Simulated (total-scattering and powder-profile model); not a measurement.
# How small particles of MgAl₂Cl₈ scatter

MgAl₂Cl₈, monoclinic, space group C2/c (No. 15); a = 17.076 Å, b = 8.047 Å, c = 11.663 Å and β = 130.6° (computed by DFT). The scattering of neutrons by spheres cut from this crystal, 1, 1.6 and 3 nm across, was summed over all pairs of atoms (Debye's formula). The particles keep the crystal's positions; real surfaces would relax.

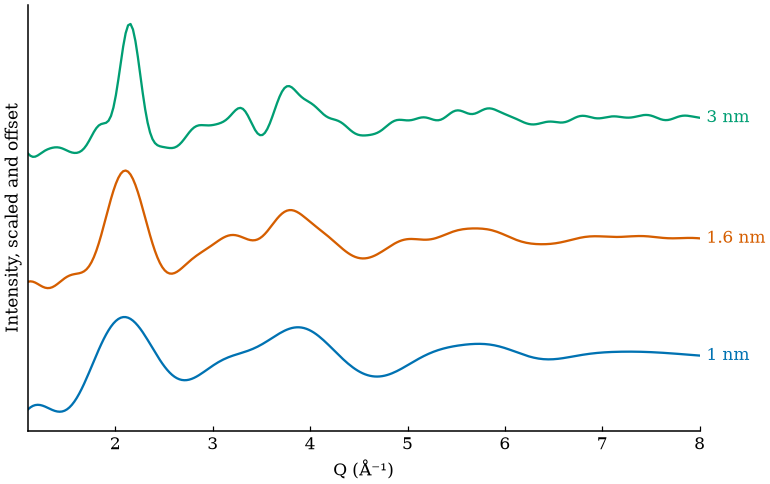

The strongest peak of the largest particle stands at 2.16 Å⁻¹. Its width at half height, counted from the valleys beside it, shrinks from 0.64 Å⁻¹ at 1 nm to 0.25 Å⁻¹ at 3 nm. A sphere of diameter D gives peaks about 7/D wide, 0.23 Å⁻¹ for 3 nm. The smallest particle has only 21 atoms, the largest 508. With so few, the lines of the crystal become broad humps. Cut out around one atom, the smallest sphere doesn't have the crystal's composition either: it holds 14 Cl, 5 Al and 2 Mg atoms. Whether MgAl₂Cl₈ takes this structure at room conditions isn't tested here.
